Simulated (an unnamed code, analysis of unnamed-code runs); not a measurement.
# Charge state +1 of V_O-V_O (F2 centre) in Al2O3 (R-3c)

Aim: the structure, spin and electronic states of V_O-V_O (F2 centre) in Al2O3 (R-3c) with charge +1. The model is a cell of 80 host atoms with 2 O taken out.

Method: plane-wave PAW DFT, LDA; relaxation and single points of a defect supercell at fixed charge in a uniform background, in the unnamed code.

## (1) Set-up

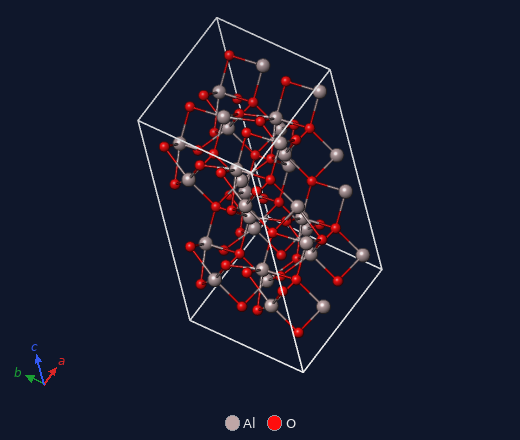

The starting structure, seen slightly off an axis (aluminium light grey, oxygen red). Some periodic images of atoms are drawn too.

The cell holds 78 atoms: 32 Al and 46 O. Its edges and angles: a = 10.183 Å, b = 10.183 Å, c = 10.183 Å, α = 55.3°, β = 55.3°, γ = 55.3°. It derives from Al2O3 (space group R-3c). Nearest the centre at fractional (0.451, 0.299, 0.875): Al12 at 1.50 Å, Al10 at 1.50 Å, O38 at 2.17 Å, Al51 at 2.29 Å, Al43 at 2.29 Å, O56 at 2.34 Å, O17 at 2.34 Å, O58 at 2.56 Å. The cell carries charge +1.

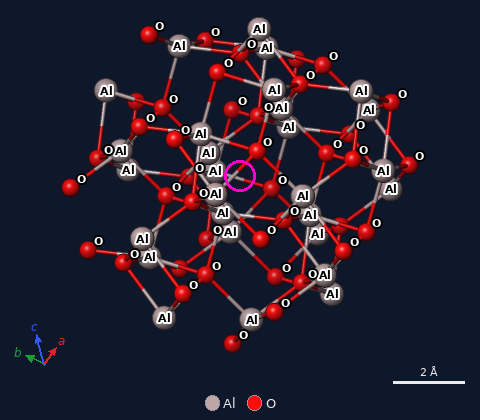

The atoms within 5 Å of the centre. A ring marks the centre wherever it is empty.

Structure file:

```xyz
78
Lattice="4.7292 2.7304 8.5944 -4.7292 2.7304 8.5944 0.0000 -5.4609 8.5944" Properties=species:S:1:pos:R:3 pbc="T T T"
Al    0.0000    0.0000   10.9839
Al    0.0000    0.0000    4.5382
Al    0.0000    0.0000    8.3534
Al    0.0000    0.0000    1.9076
O    -0.9181    1.3652    7.5201
O    -0.7232   -1.4777    7.5201
O     1.6414    0.1125    7.5201
O     0.9181   -1.3652    5.3715
O    -1.6414   -0.1125    5.3715
Al    0.0000   -2.7304   15.2811
Al    0.0000   -2.7304    8.8354
Al    0.0000   -2.7304   12.6506
Al    0.0000   -2.7304    6.2048
O    -0.9181   -1.3652   11.8173
O     0.7232   -1.2527    9.6687
O    -0.7232   -4.2082   11.8173
O     1.6414   -2.6179   11.8173
O     0.9181   -4.0956    9.6687
O    -1.6414   -2.8430    9.6687
Al   -2.3646    1.3652   15.2811
Al   -2.3646    1.3652    8.8354
Al   -2.3646    1.3652   12.6506
Al   -2.3646    1.3652    6.2048
O    -3.2828    2.7304   11.8173
O    -1.6414    2.8430    9.6687
O    -3.0879   -0.1125   11.8173
O    -0.7232    1.4777   11.8173
O    -1.4465    0.0000    9.6687
O    -4.0060    1.2527    9.6687
Al   -2.3646   -1.3652   19.5783
Al   -2.3646   -1.3652   13.1325
Al   -2.3646   -1.3652   16.9478
Al   -2.3646   -1.3652   10.5020
O    -3.2828    0.0000   16.1145
O    -1.6414    0.1125   13.9659
O    -3.0879   -2.8430   16.1145
O    -0.7232   -1.2527   16.1145
O    -1.4465   -2.7304   13.9659
O    -4.0060   -1.4777   13.9659
Al    2.3646    1.3652   15.2811
Al    2.3646    1.3652    8.8354
Al    2.3646    1.3652   12.6506
Al    2.3646    1.3652    6.2048
O     1.4465    2.7304   11.8173
O     3.0879    2.8430    9.6687
O     1.6414   -0.1125   11.8173
O     4.0060    1.4777   11.8173
O     3.2828    0.0000    9.6687
O     0.7232    1.2527    9.6687
Al    2.3646   -1.3652   19.5783
Al    2.3646   -1.3652   13.1325
Al    2.3646   -1.3652   16.9478
Al    2.3646   -1.3652   10.5020
O     1.4465    0.0000   16.1145
O     3.0879    0.1125   13.9659
O     1.6414   -2.8430   16.1145
O     4.0060   -1.2527   16.1145
O     3.2828   -2.7304   13.9659
Al    0.0000    2.7304   19.5783
Al    0.0000    2.7304   13.1325
Al    0.0000    2.7304   16.9478
Al    0.0000    2.7304   10.5020
O    -0.9181    4.0956   16.1145
O     0.7232    4.2082   13.9659
O    -0.7232    1.2527   16.1145
O     1.6414    2.8430   16.1145
O     0.9181    1.3652   13.9659
O    -1.6414    2.6179   13.9659
Al    0.0000    0.0000   23.8755
Al    0.0000    0.0000   17.4297
Al    0.0000    0.0000   21.2450
Al    0.0000    0.0000   14.7992
O    -0.9181    1.3652   20.4117
O     0.7232    1.4777   18.2631
O    -0.7232   -1.4777   20.4117
O     1.6414    0.1125   20.4117
O     0.9181   -1.3652   18.2631
O    -1.6414   -0.1125   18.2631
```

Screening for the image-charge correction: ε∞ = (3.26, 3.26, 3.22), ε0 = (9.13, 9.13, 11.02), computed on the host (DFPT, PBEsol, on the LDA cell), and a cell off the functional's own equilibrium shifts the ionic part.

The cell's shortest repeat is 9.5 Å.

Spin is on, and the cell's moment is fixed at 1 μB.

## (2) Relaxing the atoms, LDA

Random displacements of about 0.05 Å break the site symmetry at the start, so that the relaxation can reach a distorted minimum if there is one. Forces are taken at the zone centre alone. The cell holds 1 electron fewer than the neutral one, with a uniform background that keeps it neutral on the whole. The electron count is odd, so at least one spin is unpaired; this run locks the moment at 1 μB.

File qp1_M1.relax_smeared/input.yaml:

```yaml
crystal:
  lattice:
    - [2.3646225, 1.36521545, 4.29719609]
    - [-2.3646225, 1.36521545, 4.29719609]
    - [0.0, -2.73043086, 4.2971961]
  atoms:
    - { symbol: Al, position: [0.85202445, 0.85202445, 0.85202445] }
    - { symbol: Al, position: [0.35202445, 0.35202445, 0.35202445] }
    - { symbol: Al, position: [0.64797555, 0.64797555, 0.64797555] }
    - { symbol: Al, position: [0.14797555, 0.14797555, 0.14797555] }
    - { symbol: O, position: [0.5558589, 0.9441411, 0.25] }
    - { symbol: O, position: [0.75, 0.4441411, 0.0558589] }
    - { symbol: O, position: [0.25, 0.5558589, 0.9441411] }
    - { symbol: O, position: [0.9441411, 0.25, 0.5558589] }
    - { symbol: O, position: [0.4441411, 0.0558589, 0.75] }
    - { symbol: O, position: [0.0558589, 0.75, 0.4441411] }
  supercell: [2, 2, 2]
  defects: [{ vacancy: 59 }, { vacancy: 5 }]
total_charge: 1
basis:
  ecutwfc: 420
  xc_grid: 2
hamiltonian:
  xc: lda
kpoints:
  mp_grid: { grid: [1, 1, 1] }
magnetization:
  spin_polarized: true
  initial_magnetization: 1
  spin_locking: { lock_magnetization: hard }
scf:
  occupations: { method: fermi_dirac, width: 0.01 }
  max_iter: 60
output:
  forces: true
  charged_corrections:
    epsilon: [3.26, 3.26, 3.22]
    static_epsilon: [9.13, 9.13, 11.02]
    defect_position: [0.451464, 0.298536, 0.875]
relax:
  f_tol: 0.01
  max_steps: 80
  random_displacement: { amplitude: 0.05, seed: 6578 }
checkpoint:
  write: "../qp1_M1.relax_smeared.run"
  compress: false
  write_wavefunctions: true
  write_every: 100000
```

Launch:

```sh
> dft run input.yaml --threads 4 --pin off --max-ram 14131MiB --backend cpu --events-out ev --progress --plain --runs-dir out
```

Numbers of over 12 decimals in the logs are rounded to 6 here.

The program printed:

```text
[... repeated set-up lines and file paths are left out, and long positions are rounded to six places ...]
Engine: dft, aarch64-unknown-linux-gnu
Pseudopotentials: kind: paw
Pseudopotential: Al, paw, valence charge 3, recommended cutoff 420 eV (normal), Al.paw
Pseudopotential: O, paw, valence charge 6, recommended cutoff 420 eV (normal), O.paw
Functional definition: SPW92
  exchange = slater_x
  correlation = pw_c
Crystal: 78 atoms, lattice volume = 665.870 Å³
Basis set: ecut = 420 eV, 12965 PW (Γ), exchange–correlation on 144×144×144 points (8 copies of the dense FFT grid, shifted against one another)
Bands: 264, of which v1, the nominal top of the filled ones, is band 186 counted from 1 (185 counted from 0)
Symmetry: 1 space group operations
k-points: 1
Non-local potential: Al, projectors of the file, l = 0: 2, l = 1: 2, l = 2: 1
Non-local potential: O, projectors of the file, l = 0: 2, l = 1: 2, l = 2: 1
PAW form: soft (Blöchl's): semilocal exchange-correlation on the pseudo side does not see the compensation charge
PAW frozen core: Al, regenerated for the run's functional, and the local potential with it (the file was generated under x = pbe(κ = 0.804, μ = 0.219515), c = pbe(β = 0.066725))
PAW frozen core: O, regenerated for the run's functional, and the local potential with it (the file was generated under x = pbe(κ = 0.804, μ = 0.219515), c = pbe(β = 0.066725))
PAW one-centre angular grid: Al, 110 points (default); XC on 64 Gauss nodes
PAW one-centre angular grid: O, 110 points (default); XC on 64 Gauss nodes
Initial density: superposition of atomic densities (chi_scale 0.1, normalization cell, long waves kept (reshape's long-wave potential 0.34 eV rms))
Starting moments: Σ|m| = 1 μB on 78 of 78 sites
Initial wavefunctions: pseudopotential atomic-orbital guess
Functional: x = slater, c = lda
SCF iter   1: F=—  HF=-42119.321536 eV  |F-HF|=—  |Δ(HF+E_count)|=         —  Δρ=6.18e-2 (↑6.07e-2 ↓6.18e-2)  dr2=9.52e1  dr2_m=5.58e-2  M=1.000 μB ∫|m|=1.024 μB  β_m=0.30  ethr=3.10e-3  ⟨swp⟩=6.0  Hψ=2286  notcnv=0  defer=114
preconditioner: auto → Resta (q_TF=auto, 2.475 Å⁻¹)  ε∞=3.3  [insulator: Δε(μ)=2.020 eV  Ē_g=18.199 eV  σ=0.010 eV  W_gap=1.00  n_scr=168 (ndim 8)  ℏωp=27.7 eV  f_vac=0.000  D(μ)=0.00/eV (n_scr^D=0)  ε∞_Penn≈3.3]
spin=Collinear: Resta preconditioning applied to the charge; magnetization (m = ρ↑ − ρ↓) channel mixes plain (no charge-response kernel on spin).
SCF iter   2: F=—  HF=-42095.224568 eV  |F-HF|=—  |Δ(HF+E_count)|=    2.41e1  Δρ=2.94e-2 (↑2.87e-2 ↓2.94e-2)  dr2=2.24e1  dr2_m=2.82e-2  M=1.000 μB ∫|m|=1.021 μB  β_m=0.42  ethr=3.10e-3  ⟨swp⟩=2.0  Hψ=966  notcnv=0  defer=144
SCF iter   3: F=—  HF=-42088.292981 eV  |F-HF|=—  |Δ(HF+E_count)|=    6.93e0  Δρ=1.26e-2 (↑1.26e-2 ↓1.26e-2)  dr2=2.09e0  dr2_m=5.12e-3  M=1.000 μB ∫|m|=1.030 μB  β_m=0.69  ethr=3.10e-3  ⟨swp⟩=2.0  Hψ=852  notcnv=0  defer=144
SCF iter   4: F=—  HF=-42087.593869 eV  |F-HF|=—  |Δ(HF+E_count)|=   6.99e-1  Δρ=1.05e-3 (↑1.05e-3 ↓1.01e-3)  dr2=1.81e-2  dr2_m=7.28e-5  M=1.000 μB ∫|m|=1.055 μB  β_m=0.75  ethr=5.63e-4  ⟨swp⟩=2.5  Hψ=649  notcnv=0  defer=144
SCF iter   5: F=—  HF=-42087.594292 eV  |F-HF|=—  |Δ(HF+E_count)|=   4.23e-4  Δρ=4.56e-4 (↑4.56e-4 ↓4.53e-4)  dr2=3.71e-3  dr2_m=1.18e-5  M=1.000 μB ∫|m|=1.046 μB  β_m=0.74  ethr=4.89e-6  ⟨swp⟩=2.5  Hψ=763  notcnv=0  defer=144
SCF iter   6: F=—  HF=-42087.593799 eV  |F-HF|=—  |Δ(HF+E_count)|=   4.93e-4  Δρ=1.98e-4 (↑1.98e-4 ↓1.87e-4)  dr2=6.81e-4  dr2_m=2.28e-6  M=1.000 μB ∫|m|=1.046 μB  β_m=0.72  ethr=1.00e-6  ⟨swp⟩=2.0  Hψ=764  notcnv=0  defer=144
SCF iter   7: F=—  HF=-42087.594346 eV  |F-HF|=—  |Δ(HF+E_count)|=   5.48e-4  Δρ=6.52e-5 (↑6.52e-5 ↓6.44e-5)  dr2=8.62e-5  dr2_m=2.14e-7  M=1.000 μB ∫|m|=1.046 μB  β_m=0.83  ethr=1.83e-7  ⟨swp⟩=2.0  Hψ=669  notcnv=0  defer=144
SCF iter   8: F=—  HF=-42087.594343 eV  |F-HF|=—  |Δ(HF+E_count)|=   3.30e-6  Δρ=2.82e-5 (↑2.78e-5 ↓2.82e-5)  dr2=1.55e-5  dr2_m=3.16e-8  M=1.000 μB ∫|m|=1.046 μB  β_m=0.68  ethr=2.32e-8  ⟨swp⟩=2.0  Hψ=715  notcnv=0  defer=144
SCF iter   9: F=—  HF=-42087.594340 eV  |F-HF|=—  |Δ(HF+E_count)|=   3.16e-6  Δρ=4.42e-6 (↑4.42e-6 ↓3.57e-6)  dr2=2.56e-7  dr2_m=2.14e-8  M=1.000 μB ∫|m|=1.046 μB  β_m=0.84  ethr=6.74e-10  ⟨swp⟩=2.0  Hψ=1625  notcnv=0
SCF iter  10: F=-42087.594340 eV  HF=-42087.594340 eV  |F-HF|=2.75e-8  |Δ(HF+E_count)|=   1.76e-8  Δρ=1.37e-6 (↑1.30e-6 ↓1.37e-6)  dr2=3.48e-8  dr2_m=1.42e-10  M=1.000 μB ∫|m|=1.046 μB  ethr=6.89e-11  ⟨swp⟩=2.0  Hψ=907  notcnv=0
SCF 1 converged in 10 iterations: F = -42087.594340 eV  dr2 = 3.48e-8
  greatest PAW one-centre occupation: 0.858 electrons in one spin orbital (limit 2), on the O atom at site 37 (counted from 0), in its partial waves of l = 0
relax step   1: F+E_penalty+E_count = -42087.59433981 eV  Δ(F+E_penalty+E_count) = +0.000e0 eV  max|allowed force component| = 2.339e0 eV/Å  Δτ_max = 0.0000 Å  (10 SCF iters, dr2 threshold 2.50e-6 eV, accepted)
[... the SCF cycles and remarks between the steps are left out from here to the last step ...]
relax step   2: F+E_penalty+E_count = -42089.00261567 eV  Δ(F+E_penalty+E_count) = -1.408e0 eV  max|allowed force component| = 1.241e0 eV/Å  Δτ_max = 0.0467 Å  (6 SCF iters, dr2 threshold 1.00e-4 eV, accepted)
relax step   3: F+E_penalty+E_count = -42089.79740786 eV  Δ(F+E_penalty+E_count) = -7.948e-1 eV  max|allowed force component| = 1.359e-1 eV/Å  Δτ_max = 0.0561 Å  (6 SCF iters, dr2 threshold 9.63e-5 eV, accepted)
relax step   4: F+E_penalty+E_count = -42089.80444692 eV  Δ(F+E_penalty+E_count) = -7.039e-3 eV  max|allowed force component| = 4.133e-2 eV/Å  Δτ_max = 0.0125 Å  (5 SCF iters, dr2 threshold 1.15e-6 eV, accepted)
relax step   5: F+E_penalty+E_count = -42089.80497379 eV  Δ(F+E_penalty+E_count) = -5.269e-4 eV  max|allowed force component| = 9.107e-3 eV/Å  Δτ_max = 0.0044 Å  (5 SCF iters, dr2 threshold 1.07e-7 eV, accepted)
iter 1 solved again at ethr=1.05e-11 eV; its pass at ethr=3.10e-3 eV (dr2=3.88e-8 eV) is discarded
SCF iter   1: F=—  HF=-42089.804974 eV  |F-HF|=—  |Δ(HF+E_count)|=         —  Δρ=1.34e-6 (↑1.31e-6 ↓1.34e-6)  dr2=3.87e-8  dr2_m=9.53e-11  M=1.000 μB ∫|m|=1.046 μB  β_m=0.30  ethr=1.05e-11  ⟨swp⟩=1.0  Hψ=1468  notcnv=0  defer=148
SCF iter   2: F=-42089.804974 eV  HF=-42089.804974 eV  |F-HF|=5.20e-9  |Δ(HF+E_count)|=   7.63e-9  Δρ=6.12e-7 (↑5.90e-7 ↓6.12e-7)  dr2=1.00e-8  dr2_m=5.51e-11  M=1.000 μB ∫|m|=1.046 μB  ethr=1.04e-11  ⟨swp⟩=3.0  Hψ=1061  notcnv=0
SCF 6 converged in 2 iterations: F = -42089.804974 eV  dr2 = 1.00e-8
relax step   6: F+E_penalty+E_count = -42089.80497380 eV  Δ(F+E_penalty+E_count) = -1.671e-8 eV  max|allowed force component| = 9.103e-3 eV/Å  Δτ_max = 0.0000 Å  (2 SCF iters, accepted)
NSCF: frozen V_eff on 1 k-points
the band table was solved once a step of the walk had ended and its energy, with any forces and stress, was formed, with the checks that follow a solve (2589 applications of the Hamiltonian). They found nothing against the state; [...]
SCF converged after 2 iterations
Magnetization: 1.0000 μB (186.0000 up, 185.0000 down)
Absolute magnetization: 1.0505 μB (∫|ρ↑−ρ↓|, with the PAW one-centre terms)
Spin contamination: 0.0025 ħ² per cell (⟨S²⟩ above its minimum at these occupations)
Per-site moments (μB) at R_I (Å): [(-3.427479534620741e-5, 0.760073), (0.013874, 0.754343), (-3.44223586913129e-5, 0.760054), [... 75 left out ...]
Free energy (F): -42089.804974 eV
Harris-Foulkes:  -42089.804974 eV  (|F-HF|=5.20e-9)
Internal energy: -42089.804974 eV  (E = F + TS)
E sigma→0 (E₀):  -42089.804974 eV
Fermi energy:    10.753971 (↑ 11.990006, ↓ 10.190467) eV
--- Per-component energies (eV) ---
  E_band       = 412.259834
  E_kinetic    = 9064.583235
  E_local      = -15942.946498  (includes V_loc(G=0)·N_el)
  E_nonlocal   = 2612.389616
  E_hartree    = 5940.469563
  E_xc         = -4680.619103
  E_vxc        = -5340.207679  (∫ρ·V_xc dr)
  E_paw        = -20990.701531  (= ΣΔE_a)
  E_vpaw       = -1862.619015  (= ΣTr[D̂ρ^β])
  E_aug_tail   = 0.118892  (compensation charges beyond the density's cutoff)
  E_ewald      = -18099.340465
  E_core_change = 6.241317  (= ΣΔE_core)
  E_smearing   = -0.000000  (= −TS)
  E_closure    = -0.000000  (closes the sum)
  E_deformation_potential = 18.816540  (in the stress; not in F)
  Σ components = -42089.804974   (vs F -42089.804974, Δ=0.00e0)
--- Forces (eV/Å), atoms counted from 1 ---
  atom   1  Al     0.00142261     0.00170190    -0.00133232
  atom   2  Al     0.00325655     0.00910307     0.00231407
  [... 7 atoms left out ...]
  atom  10  Al     0.00566084    -0.00027402    -0.00669015
  [... 1 atom left out ...]
  atom  12  Al     0.00452666    -0.00437234     0.00717948
  [... 4 atoms left out ...]
  atom  17  O      0.00033712    -0.00090316    -0.00075571
  [... 20 atoms left out ...]
  atom  38  O      0.00234144     0.00114826    -0.00192198
  [... 4 atoms left out ...]
  atom  43  Al    -0.00761123    -0.00007111    -0.00482271
  [... 7 atoms left out ...]
  atom  51  Al    -0.00321600    -0.00156263     0.00293069
  [... 4 atoms left out ...]
  atom  56  O      0.00264377     0.00334224     0.00357603
  [... 1 atom left out ...]
  atom  58  O      0.00286562     0.00169749    -0.00051996
  [... 13 atoms left out ...]
  atom  72  Al     0.00023711    -0.00467530     0.00012984
  [... 6 atoms left out ...]
  max |Σ_I F_I| component: 1.97e-5 eV/Å
--- Charged-cell corrections in eV (Makov–Payne, q = +1.000 e, ε = [9.130, 9.130, 11.020]) ---
  F (periodic)     = -42089.804974  (uncorrected; the corrections below are reported, never added to it)
  E_corr1          = +0.244971  (monopole, q²α_M/2ε̄L, of the cell on which ε is isotropic)
  F Makov-Payne    = -42089.560003  (F + E_corr1; no measured alignment; for a localised charge, not one spread in a band: unchecked)
  no potential alignment in this run, which stands beside a crystal: run the host's input off dft write-host-input, and read the two finished runs by dft place-levels (neither reads a slab, a wire or a sheet, whose cell leaves a vacuum)
--- Band table (eV) ---
  k-point 0 ↑: bands = ["-11.6740", "-10.7125", "-10.6340", "-10.5401", [... 256 left out ...] "20.2954", "20.3707", "20.4025", "20.4375"]
  k-point 0 ↓: bands = ["-11.6671", "-10.7016", "-10.6266", "-10.5297", [... 256 left out ...] "20.3106", "20.3831", "20.4129", "20.4700"]
--- Relaxed structure (6 steps of the walk, 6 accepted, 0 SCFs on fresh bases) ---
  F+E_penalty+E_count = -42089.80497380 eV   max|allowed force component| = 9.103e-3 eV/Å
  atoms:
    - { symbol: Al, position: [0.425461, 0.427428, 0.424917] }
    - { symbol: Al, position: [0.167414, 0.173905, 0.181622] }
    [... 7 atoms left out ...]
    - { symbol: Al, position: [0.425534, 0.430913, 0.924836] }
    [... 1 atom left out ...]
    - { symbol: Al, position: [0.319480, 0.324855, 0.824111] }
    [... 4 atoms left out ...]
    - { symbol: O, position: [0.470413, 0.126770, 0.778938] }
    [... 20 atoms left out ...]
    - { symbol: O, position: [0.224609, 0.525757, 0.874511] }
    [... 4 atoms left out ...]
    - { symbol: Al, position: [0.577214, 0.075040, 0.071685] }
    [... 7 atoms left out ...]
    - { symbol: Al, position: [0.675248, 0.173257, 0.677369] }
    [... 4 atoms left out ...]
    - { symbol: O, position: [0.623575, 0.279936, 0.970083] }
    [... 1 atom left out ...]
    - { symbol: O, position: [0.721583, 0.028771, 0.874522] }
    [... 13 atoms left out ...]
    - { symbol: Al, position: [0.576438, 0.582847, 0.567454] }
    [... 6 atoms left out ...]
```

Elapsed: 42 s, on 4 threads of Arm Neoverse V1, shared host; peak memory 1.3 GiB.

Step by step:

```csv
step,energy less that of the first step (eV),largest force component (eV/Å)
1,0.0000,2.3393
2,-1.4083,1.2412
3,-2.2031,0.1359
4,-2.2101,0.0413
5,-2.2106,0.0091
6,-2.2106,0.0091
```

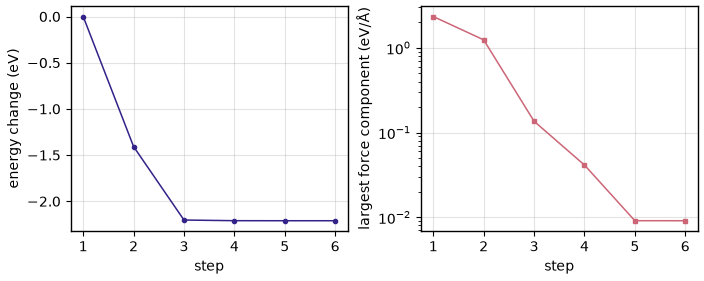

Energy and largest force along the relaxation.

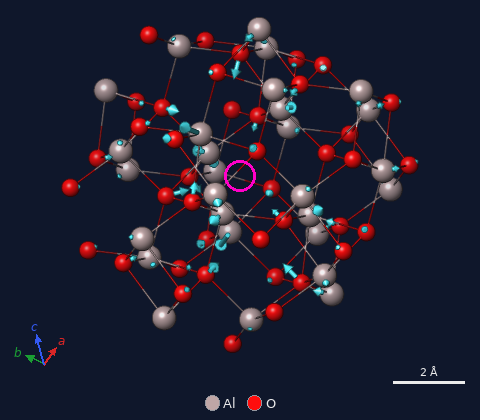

Displacements in the relaxation from the typed sites near the centre, exaggerated, the mean shift taken out; the longest in the cell stands for 0.08 Å. A ring marks the centre wherever it is empty.

The atoms that moved most (Å, from the sites as typed, ahead of the random displacement, the mean shift of all atoms taken out):

```
atom      dx      dy      dz  length
 Al2  -0.023  -0.064  -0.043   0.080
Al72  -0.023   0.063   0.042   0.079
Al10  -0.018   0.015   0.029   0.037
Al12  -0.018  -0.014  -0.029   0.037
  O7  -0.017   0.021  -0.023   0.035
 O46  -0.017  -0.021   0.023   0.035
Al43   0.018   0.021   0.018   0.033
  O5   0.020  -0.008  -0.024   0.032
```

The largest force component ends at 0.0091 eV/Å, within the tolerance of 0.01 eV/Å. The energy fell by 2.21 eV, counted from the randomly displaced start.

Neighbours of the ideal centre at the end:

| atom | distance (Å) |
| --- | --- |
| Al10 | 1.538 |
| Al12 | 1.540 |
| O38 | 2.147 |
| Al43 | 2.291 |
| Al51 | 2.295 |
| O56 | 2.321 |
| O17 | 2.324 |
| O58 | 2.553 |

[end of part 1 of 2]

[Logs are printed without paths, hosts, clocks, repeated set-up lines and the standing remarks that a program may print on its own settings, such as how far it seeks lower states.]

[Hosts, paths, dates, database ids (printed as entryN), source tags and the programs' standing remarks are cut or masked in the printed files.]

[A defect's name tells the site on which it was built; relaxed atoms can leave that site.]

[For some hosts the program warned that the k-mesh of the response run may be too coarse for force constants and the static dielectric constant; such warnings are not shown here.]
